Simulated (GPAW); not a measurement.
## Energy-loss spectra of BaO at finite momentum

What would EELS show for BaO at finite q? The cell comes from an older database entry, whose edges can differ from later determinations, mostly by under a per cent.

Calculated with GPAW 26.7.0; DFT, PBE, plane-wave PAW (GPAW data sets), scalar-relativistic, RPA, finite momentum transfer.

The database entry behind the starting cell differs from later determinations by our own check (about 0.7 % short), so it need not match the best structure at ambient conditions.

### Step 1. The starting structure

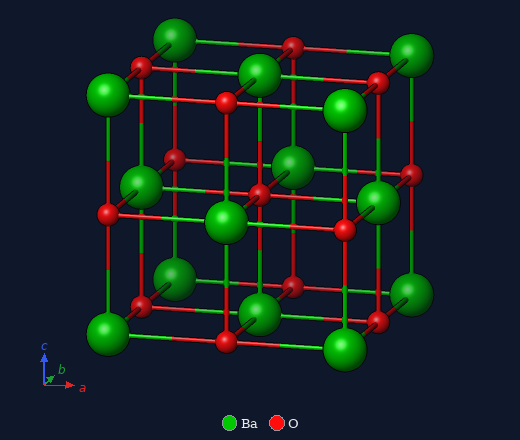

The starting structure, seen slightly off an axis (barium green, oxygen red). This picture shows the conventional cell, with its axes. Some periodic images of atoms are drawn too.

As a file:

```xyz
2
Lattice="0.0000 2.7500 2.7500 2.7500 0.0000 2.7500 2.7500 2.7500 0.0000" Properties=species:S:1:pos:R:3 pbc="T T T"
Ba    0.0000    0.0000    0.0000
O     2.7500    2.7500    2.7500
```

### Step 2. Bands for the response

The response needs many more empty bands than the density does.

This step: DFT, PBE, plane-wave PAW (GPAW data sets), scalar-relativistic, bands at fixed density (GPAW 26.7.0).

The input, nscf.py:

```python
from ase.dft.bandgap import bandgap
from gpaw import GPAW, FermiDirac

calc = GPAW('gs.gpw').fixed_density(kpts={'size': (11, 11, 11), 'gamma': True}, nbands=46, convergence={'bands': 40},
                                    occupations=FermiDirac(0.001), txt='nscf.txt')
print('gap (eV)', bandgap(calc, output=None)[0])
print('direct gap (eV)', bandgap(calc, direct=True, output=None)[0])
print('top band over the Fermi level (eV)', min(calc.get_eigenvalues(kpt=k)[39] for k in range(len(calc.get_ibz_k_points()))) - calc.get_fermi_level())
calc.write('full.gpw', mode='all')
```

The run is started by

```sh
$ OMP_NUM_THREADS=1 python nscf.py
```

Numbers of over 12 decimals in the logs are rounded to 6 here.

The log of the run:

```text
Diagonalizing LCAO Hamiltonian
Converting LCAO to pw mode
convergence criteria:
- Maximum integral of absolute [eigenst]ate change: 4e-08 eV^2 / valence electron
maximum number of iterations: 150

SCF iterations
|iter     |      energy | eigst |  dens |
|iter:   1||             | +3.80 |       |
|iter:   2||             | +2.51 |       |
|iter:   3||             | +1.50 |       |
[...]
|iter:  11||             | -6.17 |       |
|iter:  12||             | -6.93 |       |
|iter:  13||             | -7.51c|       |
SCF steps: 13
  __  _  _
 | _ |_)|_||  |
 |__||  | ||/\| - 26.7.0

Versions:
  Python: 3.12.14
  ASE:    3.29.0
  Numpy:  2.5.5
  Scipy:  1.18.1
  Libxc:  7.0.0

Input parameters:
  mode=PW(ecut=500.0),
  convergence={'bands': 40},
  gpts=array([21, 21, 21]),
  kpts=MonkhorstPack(size=(11, 11, 11), gamma=True),
  maxiter=150,
  nbands=46,
  occupations=Occupations(name='fermi-dirac', width=0.001, fixmagmom=False),
  parallel={},
  xc=XC(name='PBE')

--- standard output ---
gap (eV) 1.979294
direct gap (eV) 2.067425
top band over the Fermi level (eV) 38.340307
```

The job ended after 80 s (1 thread of Arm Neoverse V1, shared host; peak memory 0.19 GiB).

Read-outs, printed or worked out from the files:

```
gap on the k-mesh      : 1.979 eV
direct gap on the mesh : 2.067 eV
```

### Step 3. Loss at finite momentum

The inverse dielectric function at finite momentum is what electrons and inelastic X-rays measure.

This step: DFT, PBE, plane-wave PAW (GPAW data sets), scalar-relativistic, RPA, finite momentum transfer (GPAW 26.7.0).

The input, eels.py:

```python
import numpy as np
from gpaw.response.df import DielectricFunction

df = DielectricFunction('full.gpw', frequencies={'type': 'nonlinear', 'domega0': 0.03, 'omega2': 8},
                        ecut=50,
                        eta=0.15,
                        nbands=40,
                        txt='df.txt')
for i, q_c in enumerate([[0.0909090909, 0.0000000000, 0.0000000000], [0.1818181818, 0.0000000000, 0.0000000000], [0.2727272727, 0.0000000000, 0.0000000000], [0.3636363636, 0.0000000000, 0.0000000000], [0.4545454545, 0.0000000000, 0.0000000000]]):
    df.get_eels_spectrum(xc='RPA', q_c=np.array(q_c), filename=f'eels_{i}.csv')
```

The run is started by

```sh
$ OMP_NUM_THREADS=1 python eels.py
```

The log of the run:

```text
Using integrator: PointIntegrator
NonLinearFrequencyDescriptor(from 0.000 to 70.275 eV, 506 points)
Nonperiodic BCs:  [False False False]
Using integrator: PointIntegrator
NonLinearFrequencyDescriptor(from 0.000 to 70.275 eV, 506 points)
Nonperiodic BCs:  [False False False]

Calculating chi0 body with:
    Ground state adapter containing:
    Number of spins: 1
    Number of kpoints: 1331
    Number of irreducible kpoints: 56
    Number of completely occupied states: 8
    Number of partially occupied states: 8

    Linear response parametrization:
    q_c: [0.0909090909, 0.0, 0.0]
    Number of frequency points: 506
    Planewave cutoff: 50.0
    Number of bands: 40
    Number of planewaves: 27
    Broadening (eta): 0.15

Integrating chi0 body.

Symmetries of q_c:
    Direct symmetries (Uq -> q): 6
    Indirect symmetries (TUq -> q): 0
In total 6 allowed symmetries.

286 groups of equivalent kpoints. 78.512397% reduction.

Integral kind: spectral function
```

Wall time 93 s (1 thread); peak memory 0.25 GiB.

Numbers from this step:

* centre of weight of the strongest loss peak in the window: 27.29 eV

The loss function −Im 1/ε(q,E) has structure finer than the step of the table below, so its rows give means over 2.5 eV, whole bins alone (the curve runs from 0 to 36 eV). Peaks (eV: height): q = 0.18 Å⁻¹ 11.03: 0.982, 25.13: 1.66, 26.95: 1.86, 32.32: 1.08; q = 0.36 Å⁻¹ 11.18: 0.938, 25.13: 1.59, 27.82: 1.78, 32.32: 1.10; q = 0.54 Å⁻¹ 11.25: 0.879, 24.97: 1.42, 27.82: 1.67; q = 0.72 Å⁻¹ 11.40: 0.742, 27.64: 1.50, 32.11: 1.15; q = 0.90 Å⁻¹ 24.81: 1.07, 28.00: 1.33, 30.46: 1.17, 32.11: 1.11.

The momentum lies along (-0.58, 0.58, 0.58). Table of loss function −Im 1/ε(q,E) by energy loss; means over each step:

```
energy loss (eV)  q = 0.18 Å⁻¹  q = 0.36 Å⁻¹  q = 0.54 Å⁻¹  q = 0.72 Å⁻¹  q = 0.90 Å⁻¹
             2.5        0.0236        0.0198        0.0140       0.00792       0.00484
             5.0        0.0638        0.0658        0.0694        0.0756        0.0787
             7.5         0.166         0.157         0.151         0.145         0.142
            10.0         0.552         0.517         0.463         0.411         0.355
            12.5         0.428         0.421         0.405         0.372         0.331
            15.0         0.385         0.382         0.374         0.356         0.322
            17.5         0.426         0.410         0.378         0.349         0.316
            20.0         0.412         0.408         0.388         0.368         0.345
            22.5         0.538         0.554         0.586         0.603         0.603
            25.0          1.30          1.24          1.15          1.05         0.944
            27.5          1.65          1.56          1.45          1.31          1.15
            30.0          1.16          1.17          1.17          1.12          1.04
            32.5         0.938         0.954         0.982         0.981         0.963
```

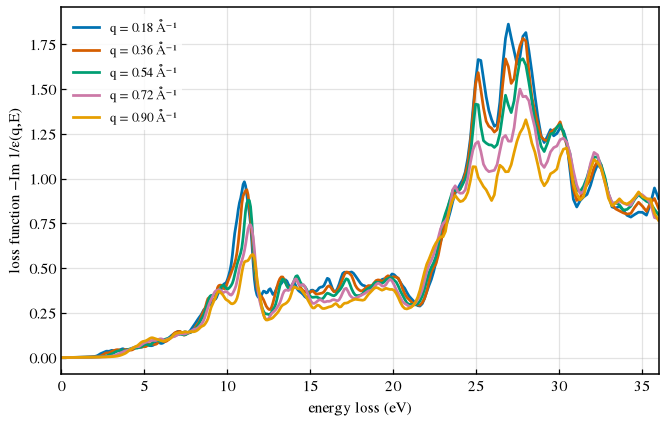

Loss function −Im 1/ε(q,E) against energy loss.

### Step 4. Results

| Item | Value |
| --- | --- |
| centre of weight of the strongest loss peak in the window (loss at finite momentum, q = 0.18 per Å) | 27.3 eV |

**Reading.** At q = 0.18 Å⁻¹ the loss function has distinct maxima near 25.2 eV, 26.9 eV, 27.9 eV and 32.4 eV. Heights and fine structure depend on the k-mesh and the broadening typed. Spin-orbit coupling is left out although heavy atoms are present. The window ends at 36 eV, and stronger loss can lie above it. Excitons are missing, and the PBE gap sets the onset of loss too low as a rule.

[Machine, clock and banner lines and Python warnings are left out of the logs.]

[Logs are printed without paths, hosts, clocks, repeated set-up lines and the standing remarks that a program may print on its own settings, such as how far it seeks lower states.]

[Hosts, paths, dates, database ids (printed as entryN), source tags and the programs' standing remarks are cut or masked in the printed files.]
